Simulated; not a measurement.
**Geometry relaxation of CsI**

CsI (2 atoms in the cell), computed with DFT, PBE, PAW with the program's default frozen-core files, scalar-relativistic, no spin polarisation.

The structure derives from a Materials Project entry. It belongs to a series of runs on one base structure; here: cell and atoms relaxed, PAW files. Figures and captions count atoms from 1; the log counts them from 0 in places.

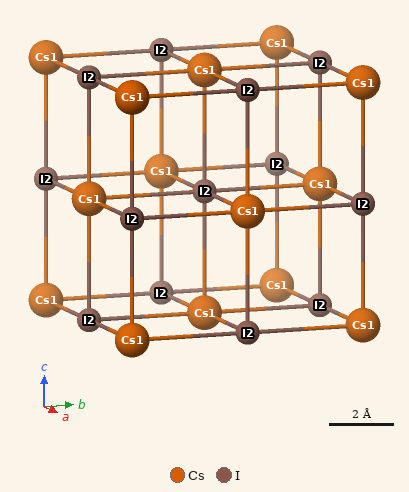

**Figure 1.** The starting structure (ball-and-stick view of the cell 4 times as large as that of the calculation, set on its symmetry axes, seen slightly off an axis; atoms are numbered from 1 in the order of the input). Near neighbours in the crystal (not all of them lie inside the picture): Cs has 6 I at 3.91 Å; I has 6 Cs at 3.91 Å.

**The input**
```yaml
crystal:
  lattice:
    - [0.0, 3.905081252, 3.905081252]
    - [3.905081252, 0.0, 3.905081252]
    - [3.905081252, 3.905081252, 0.0]
  atoms:
    - { symbol: Cs, position: [0.0, 0.0, 0.0] }
    - { symbol: I, position: [0.5, 0.5, 0.5] }
kpoints:
  mp_grid: { grid: [7, 7, 7] }
scf:
  occupations: { method: fermi_dirac, width: 0.02 }
hamiltonian:
  xc: pbe
  pseudopotentials: { kind: paw }
output:
  forces: true
  stress: true
relax:
  f_tol: 0.005
  max_steps: 50
  cell: {}
```

Run as:
```bash
dft run input.yaml --threads 2 --pin off --max-ram 5120MiB --backend cpu --events-out ev --progress --plain --runs-dir out
```

**Output**
```
Engine: dft, aarch64-unknown-linux-gnu
Pseudopotentials: kind: paw
Pseudopotential: Cs, paw, valence charge 9, recommended cutoff 420 eV (normal), Cs.paw
Pseudopotential: I, paw, valence charge 17, recommended cutoff 420 eV (normal), I.paw
Functional definition: PBE
  parameter kappa = 0.804
  parameter beta = 0.06672455060314922
  exchange = pbe_x(kappa = kappa, mu = beta*pi^2/3)
  correlation = pbe_c(beta = beta)
Crystal: 2 atoms, lattice volume = 119.102 Å³
Basis set: ecut = 420 eV, 2277 PW (Γ), exchange–correlation on 80×80×80 points (8 copies of the dense FFT grid, shifted against one another)
Bands: 17, of which v1, the nominal top of the filled ones, is band 13 counted from 1 (12 counted from 0)
Symmetry: 48 space group operations
Space group: Fm-3m (ITA 225), of the structure as read, at distance tolerance 4.9e-5 Å
k-points: 20 of 343
Non-local potential: Cs, projectors of the file, l = 0: 3, l = 1: 2, l = 2: 2, l = 3: 2
Non-local potential: I, projectors of the file, l = 0: 2, l = 1: 2, l = 2: 2, l = 3: 2
PAW form: soft (Blöchl's): semilocal exchange-correlation on the pseudo side does not see the compensation charge
PAW one-centre angular grid: Cs, 194 points (default); XC on 64 Gauss nodes
PAW one-centre angular grid: I, 590 points (default); XC on 64 Gauss nodes
Initial density: superposition of atomic densities (neutral atoms: chi_scale 0, normalization atom), corrected by the library's trained network
Initial wavefunctions: pseudopotential atomic-orbital guess
Functional: x = pbe(κ = 0.804, μ = 0.2195149727645171), c = pbe(β = 0.06672455060314922)
SCF iter   1: F=—  HF=-13186.815420 eV  |F-HF|=—  |Δ(HF+E_count)|=         —  Δρ=2.65e-4  dr2=1.32e-4  ethr=1.77e-3  ⟨swp⟩=8.8  Hψ=2077  notcnv=0
preconditioner: auto → none  [insulator: Δε(μ)=3.912 eV  Ē_g=10.749 eV  σ=0.020 eV  W_gap=1.00  n_scr=14 (ndim 8)  ℏωp=12.7 eV  f_vac=0.193  D(μ)=0.00/eV (n_scr^D=0)  ε∞_Penn≈2.4]
SCF iter   2: F=—  HF=-13186.815953 eV  |F-HF|=—  |Δ(HF+E_count)|=   5.33e-4  Δρ=1.62e-4  dr2=3.63e-5  ethr=5.07e-7  ⟨swp⟩=3.1  Hψ=959  notcnv=0
SCF iter   3: F=—  HF=-13186.816054 eV  |F-HF|=—  |Δ(HF+E_count)|=   1.01e-4  Δρ=1.85e-5  dr2=4.01e-7  ethr=1.40e-7  ⟨swp⟩=2.0  Hψ=528  notcnv=0
iter 4 did not close the SCF: its close was put off for the readings that it lacked (scf_convergence_deferred on its scf_iter line)
SCF iter   4: F=-13186.816055 eV  HF=-13186.816055 eV  |F-HF|=9.59e-8  |Δ(HF+E_count)|=   9.94e-7  Δρ=5.07e-6  dr2=5.46e-8  ethr=1.54e-9  ⟨swp⟩=2.0  Hψ=601  notcnv=0
iter 5 did not close the SCF: its close was put off for the readings that it lacked (scf_convergence_deferred on its scf_iter line)
SCF iter   5: F=-13186.816055 eV  HF=-13186.816055 eV  |F-HF|=2.09e-8  |Δ(HF+E_count)|=   1.21e-7  Δρ=1.71e-6  dr2=8.39e-9  ethr=2.10e-10  ⟨swp⟩=2.0  Hψ=601  notcnv=0
SCF iter   6: F=-13186.816055 eV  HF=-13186.816055 eV  |F-HF|=4.41e-9  |Δ(HF+E_count)|=   2.16e-8  Δρ=9.56e-7  dr2=1.57e-9  ethr=3.23e-11  ⟨swp⟩=2.0  Hψ=1019  notcnv=0
SCF 1 converged in 6 iterations: F = -13186.816055 eV  dr2 = 1.57e-9
  greatest PAW one-centre occupation: 0.999 electrons in one spin orbital (limit 2), on the I atom at site 1 (counted from 0), in its partial waves of l = 2
relax step   1: F+E_penalty+E_count = -13186.81605501 eV  Δ(F+E_penalty+E_count) = +0.000e0 eV  max|allowed force component| = 2.248e-28 eV/Å  Δτ_max = 0.0000 Å  P = +0.150 GPa  Ω = 119.102 Å³  (6 SCF iters, dr2 threshold 1.00e-7 eV, accepted)
Crystal: 2 atoms, lattice volume = 119.749 Å³
Initial density: handed on by an earlier stage of this run
Initial wavefunctions: those handed on with the density
iter 1 solved again at ethr=3.45e-7 eV; its pass at ethr=3.10e-3 eV (dr2=8.97e-5 eV) is discarded
SCF iter   1: F=—  HF=-13186.816564 eV  |F-HF|=—  |Δ(HF+E_count)|=         —  Δρ=1.32e-4  dr2=6.28e-5  ethr=3.45e-7  ⟨swp⟩=2.5  Hψ=2281  notcnv=0
preconditioner: auto → none  [insulator: Δε(μ)=3.903 eV  Ē_g=10.738 eV  σ=0.020 eV  W_gap=1.00  n_scr=14 (ndim 8)  ℏωp=12.7 eV  f_vac=0.191  D(μ)=0.00/eV (n_scr^D=0)  ε∞_Penn≈2.4]
SCF iter   2: F=—  HF=-13186.816542 eV  |F-HF|=—  |Δ(HF+E_count)|=   2.17e-5  Δρ=4.42e-5  dr2=2.87e-6  ethr=2.42e-7  ⟨swp⟩=2.0  Hψ=480  notcnv=0
SCF iter   3: F=—  HF=-13186.816541 eV  |F-HF|=—  |Δ(HF+E_count)|=   9.53e-7  Δρ=1.85e-5  dr2=5.08e-7  ethr=1.11e-8  ⟨swp⟩=2.0  Hψ=600  notcnv=0
SCF iter   4: F=-13186.816542 eV  HF=-13186.816542 eV  |F-HF|=1.99e-8  |Δ(HF+E_count)|=   4.54e-7  Δρ=4.17e-6  dr2=3.25e-8  ethr=2.16e-10  ⟨swp⟩=3.4  Hψ=1321  notcnv=0
SCF 2 converged in 4 iterations: F = -13186.816542 eV  dr2 = 3.25e-8
relax step   2: F+E_penalty+E_count = -13186.81654180 eV  Δ(F+E_penalty+E_count) = -4.868e-4 eV  max|allowed force component| = 1.285e-29 eV/Å  Δτ_max = 0.0000 Å  P = +0.102 GPa  Ω = 119.749 Å³  energy of the carried Pulay correction = -2.121e-5 eV  (4 SCF iters, dr2 threshold 5.62e-8 eV, accepted)
Crystal: 2 atoms, lattice volume = 121.148 Å³
Basis set: ecut = 420 eV, 2421 PW (Γ), exchange–correlation on 80×80×80 points (8 copies of the dense FFT grid, shifted against one another)
iter 1 solved again at ethr=9.93e-7 eV; its pass at ethr=3.10e-3 eV (dr2=2.58e-4 eV) is discarded
SCF iter   1: F=—  HF=-13186.817056 eV  |F-HF|=—  |Δ(HF+E_count)|=         —  Δρ=2.85e-4  dr2=2.95e-4  ethr=9.93e-7  ⟨swp⟩=3.9  Hψ=2589  notcnv=0
preconditioner: auto → none  [insulator: Δε(μ)=3.889 eV  Ē_g=10.726 eV  σ=0.020 eV  W_gap=1.00  n_scr=14 (ndim 8)  ℏωp=12.6 eV  f_vac=0.197  D(μ)=0.00/eV (n_scr^D=0)  ε∞_Penn≈2.4]
SCF iter   2: F=—  HF=-13186.816947 eV  |F-HF|=—  |Δ(HF+E_count)|=   1.09e-4  Δρ=9.61e-5  dr2=1.41e-5  ethr=9.93e-7  ⟨swp⟩=2.0  Hψ=480  notcnv=0
SCF iter   3: F=—  HF=-13186.816949 eV  |F-HF|=—  |Δ(HF+E_count)|=   2.10e-6  Δρ=4.04e-5  dr2=2.48e-6  ethr=5.41e-8  ⟨swp⟩=2.0  Hψ=600  notcnv=0
SCF iter   4: F=—  HF=-13186.816951 eV  |F-HF|=—  |Δ(HF+E_count)|=   2.15e-6  Δρ=8.53e-6  dr2=1.40e-7  ethr=9.52e-9  ⟨swp⟩=2.4  Hψ=469  notcnv=0
SCF iter   5: F=-13186.816952 eV  HF=-13186.816952 eV  |F-HF|=4.68e-9  |Δ(HF+E_count)|=   1.37e-7  Δρ=1.52e-6  dr2=2.22e-9  ethr=1.00e-10  ⟨swp⟩=5.0  Hψ=1195  notcnv=0
SCF 3 converged in 5 iterations: F = -13186.816952 eV  dr2 = 2.22e-9
relax step   3: F+E_penalty+E_count = -13186.81695157 eV  Δ(F+E_penalty+E_count) = -4.098e-4 eV  max|allowed force component| = 7.609e-30 eV/Å  Δτ_max = 0.0000 Å  P = +0.003 GPa  Ω = 121.148 Å³  energy of the carried Pulay correction = -6.670e-5 eV  (5 SCF iters, dr2 threshold 2.60e-8 eV, accepted)
Initial wavefunctions: pseudopotential atomic-orbital guess (no wavefunctions were taken with the density)
iter 1 solved again at ethr=1.54e-6 eV; its pass at ethr=3.10e-3 eV (dr2=4.00e-4 eV) is discarded
SCF iter   1: F=—  HF=-13186.810353 eV  |F-HF|=—  |Δ(HF+E_count)|=         —  Δρ=2.40e-4  dr2=1.73e-6  ethr=1.54e-6  ⟨swp⟩=3.1  Hψ=2947  notcnv=0
eigensolver tolerance schedule: the retry pair's looser diagonalisation over-reported the residual by 230.19 of it (diagonalisation noise at 0.13 of the residual, at the tolerance the schedule requests for it); recorded, not acted on — ethr = c·dr2/N_el stays at c = 1.0e-1
preconditioner: auto → none  [insulator: Δε(μ)=3.865 eV  Ē_g=10.718 eV  σ=0.020 eV  W_gap=1.00  n_scr=14 (ndim 8)  ℏωp=12.6 eV  f_vac=0.196  D(μ)=0.00/eV (n_scr^D=0)  ε∞_Penn≈2.4]
SCF iter   2: F=—  HF=-13186.815031 eV  |F-HF|=—  |Δ(HF+E_count)|=   4.68e-3  Δρ=1.20e-4  dr2=3.90e-7  ethr=6.65e-9  ⟨swp⟩=3.2  Hψ=671  notcnv=0
SCF iter   3: F=—  HF=-13186.816929 eV  |F-HF|=—  |Δ(HF+E_count)|=   1.90e-3  Δρ=2.37e-5  dr2=2.55e-8  ethr=1.50e-9  ⟨swp⟩=2.0  Hψ=542  notcnv=0
SCF iter   4: F=—  HF=-13186.817016 eV  |F-HF|=—  |Δ(HF+E_count)|=   8.72e-5  Δρ=1.74e-6  dr2=1.04e-9  ethr=9.80e-11  ⟨swp⟩=3.0  Hψ=595  notcnv=0
SCF iter   5: F=—  HF=-13186.817017 eV  |F-HF|=—  |Δ(HF+E_count)|=   3.47e-7  Δρ=3.07e-7  dr2=1.39e-10  ethr=3.99e-12  ⟨swp⟩=2.0  Hψ=480  notcnv=0
SCF iter   6: F=-13186.817017 eV  HF=-13186.817017 eV  |F-HF|=6.78e-10  |Δ(HF+E_count)|=   4.08e-9  Δρ=1.10e-7  dr2=1.71e-11  ethr=1.00e-12  ⟨swp⟩=6.5  Hψ=1531  notcnv=0
SCF 4 converged in 6 iterations: F = -13186.817017 eV  dr2 = 1.71e-11
relax step   4: F+E_penalty+E_count = -13186.81701660 eV  Δ(F+E_penalty+E_count) = -6.503e-5 eV  max|allowed force component| = 1.903e-29 eV/Å  Δτ_max = 0.0000 Å  P = +0.003 GPa  Ω = 121.148 Å³  stress off target by 3.09e-3 GPa  SCF on the basis re-selected at this cell (its energy is not comparable with the rows above)  (6 SCF iters)
```

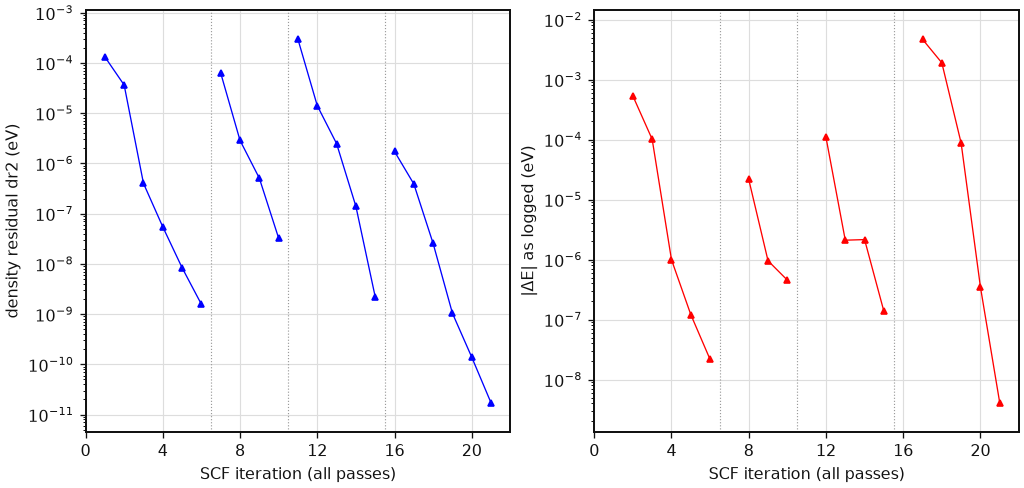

**Figure 2.** Convergence of the self-consistent field: density residual dr2 and size of the energy change against the SCF iteration. The dotted lines part the SCF passes of the relaxation: geometry steps, rejected trials and re-solves on a re-selected basis. The passes take 6, 4, 5 and 6 iterations.

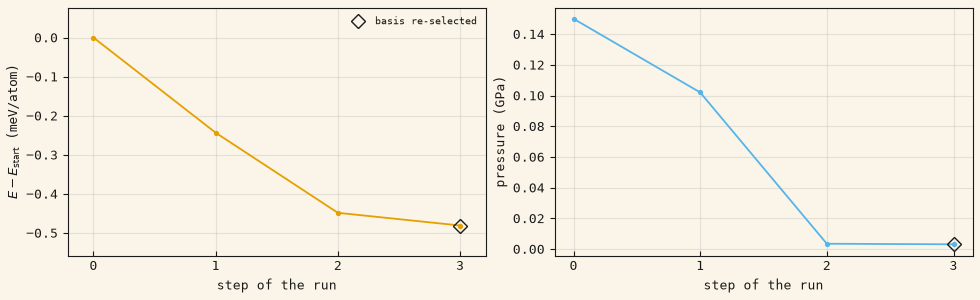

**Figure 3.** Progress of the relaxation, step by step (the first geometry is step 0 here and step 1 in the log).

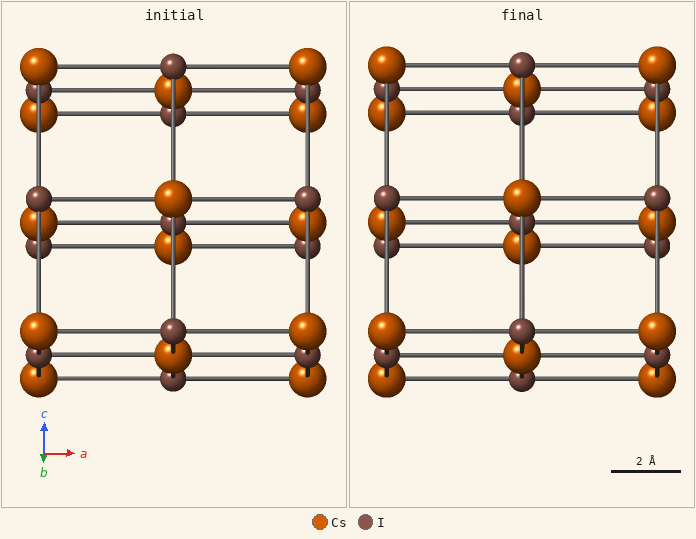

**Figure 4.** Before (left) and after (right) the relaxation, at one scale (ball-and-stick view of the cell 4 times as large as that of the calculation, set on its symmetry axes, seen at an oblique angle). The energy falls by 0.4 meV per atom in 2 geometry steps. All forces vanish by symmetry, so only the cell relaxes. Pressure: 0.15 GPa at the start and 0.00 GPa at the end. No atom moves by more than 0.005 Å relative to the cell. The drawn cell changes as follows: a = b = c 7.810 → 7.855 Å (+0.6 %); the volume changes by +1.7 %. Among the contacts that change: Cs1–I2 3.905 → 3.927 Å. The space group stays Fm-3m (No. 225). A last SCF at the same geometry on a re-selected plane-wave basis shifts the energy by next to nothing (0.0 meV per atom). (Atoms are counted from 1 in the order of the input.)

```
basis re-selected at this cell: Δ(F+E_penalty+E_count) = -6.503e-5 eV, ΔP = -0.000 GPa vs the last step (what re-selecting the basis moved, of the pressure what is left beyond the Pulay correction that the steps carried, after the strain that the cell walked since its last selection, with what the two solves' SCF thresholds leave and, on support functions, any second-order correction that the steps lacked; it is no measure of the basis error at this ecutwfc). This SCF's stress stands 3.09e-3 GPa from its target on what of the cell is left free (relax.cell.stress_tol is 5.00e-2 GPa) and its largest allowed force component is 1.90e-29 eV/Å (relax.f_tol is 5.00e-3 eV/Å): within both
SCF converged after 6 iterations
Free energy (F): -13186.817017 eV
Harris-Foulkes:  -13186.817017 eV  (|F-HF|=6.78e-10)
Internal energy: -13186.817017 eV  (E = F + TS)
E sigma→0 (E₀):  -13186.817017 eV
Fermi energy:    3.621597 eV
--- Per-component energies (eV) ---
  E_band       = -484.927182
  E_kinetic    = 331.051028
  E_local      = -2759.698377  (includes V_loc(G=0)·N_el)
  E_nonlocal   = -60.039875
  E_hartree    = 1348.922774
  E_xc         = -302.601237
  E_vxc        = -255.286090  (∫ρ·V_xc dr)
  E_paw        = -9883.810984  (= ΣΔE_a)
  E_vpaw       = -438.799347  (= ΣTr[D̂ρ^β])
  E_aug_tail   = -0.000007  (compensation charges beyond the density's cutoff)
  E_ewald      = -1860.640340
  E_smearing   = -0.000000  (= −TS)
  E_closure    = 0.000000  (closes the sum)
  Σ components = -13186.817017   (vs F -13186.817017, Δ=0.00e0)
--- Forces (eV/Å), atoms counted from 1 ---
  atom   1  Cs    -0.00000000     0.00000000     0.00000000
  atom   2  I      0.00000000    -0.00000000    -0.00000000
  max |Σ_I F_I| component: 3.77e-29 eV/Å
--- Stress (GPa, compression-positive) ---
        0.003092      -0.000000      -0.000000
       -0.000000       0.003092      -0.000000
       -0.000000      -0.000000       0.003092
  P = ⅓ Tr σ = 0.0031 GPa (0.031 kbar)
--- Relaxed structure (3 steps of the walk, 3 accepted, 1 SCFs on fresh bases) ---
  F+E_penalty+E_count = -13186.81701660 eV   max|allowed force component| = 1.903e-29 eV/Å   (the final SCF, on the basis selected at the relaxed cell)
  cell:  # Å, volume = 121.1475 Å³
    - [-3.8215290246716924e-35, 3.927307155727299, 3.927307155727299]
    - [3.927307155727299, -5.6049092361851485e-34, 3.927307155727299]
    - [3.927307155727299, 3.927307155727299, -4.967987732073199e-34]
  atoms:
    - { symbol: Cs, position: [6.164820339331376e-36, -6.678555366792879e-36, -6.678555367899302e-36] }
    - { symbol: I, position: [0.5, 0.5, 0.5] }
```

**Trajectory as extended XYZ (Å, eV, eV/Å), 4 frames, from step=1 to step=4**
```
2
Lattice="0.0000 3.9051 3.9051 3.9051 0.0000 3.9051 3.9051 3.9051 0.0000" Properties=species:S:1:pos:R:3:forces:R:3 step=1 energy=-13186.81605 pressure_GPa=0.15
Cs    0.0000    0.0000    0.0000    0.0000   0.0000   0.0000
I     3.9051    3.9051    3.9051    0.0000   0.0000   0.0000
2
Lattice="0.0000 3.9121 3.9121 3.9121 0.0000 3.9121 3.9121 3.9121 0.0000" Properties=species:S:1:pos:R:3:forces:R:3 step=2 energy=-13186.81654 pressure_GPa=0.10
Cs    0.0000    0.0000    0.0000    0.0000   0.0000   0.0000
I     3.9121    3.9121    3.9121    0.0000   0.0000   0.0000
2
Lattice="0.0000 3.9273 3.9273 3.9273 0.0000 3.9273 3.9273 3.9273 0.0000" Properties=species:S:1:pos:R:3:forces:R:3 step=3 energy=-13186.81695 pressure_GPa=0.00
Cs    0.0000    0.0000    0.0000    0.0000   0.0000   0.0000
I     3.9273    3.9273    3.9273    0.0000   0.0000   0.0000
2
Lattice="0.0000 3.9273 3.9273 3.9273 0.0000 3.9273 3.9273 3.9273 0.0000" Properties=species:S:1:pos:R:3:forces:R:3 step=4 energy=-13186.81702 pressure_GPa=0.00
Cs    0.0000    0.0000    0.0000    0.0000   0.0000   0.0000
I     3.9273    3.9273    3.9273    0.0000   0.0000   0.0000
```

**Key numbers**

- outcome: converged
- space group (tolerance 0.01 Å): Fm-3m (225)
- electrons treated: 26
- free energy: −13186.8170 eV
- Fermi energy: 3.622 eV
- pressure: 0.00 GPa
- final volume: 121.15 Å³
- largest force (length of the vector) at the end: under 0.001 eV/Å
- final cell: a = 5.554 Å, b = 5.554 Å, c = 5.554 Å, α = 60.00°, β = 60.00°, γ = 60.00°
- hardware: 2 threads of Arm Neoverse N1, 24 GiB of memory available, shared host
- wall time: 8.2 s (CPU time 16 s)
- peak memory: 0.4 GiB
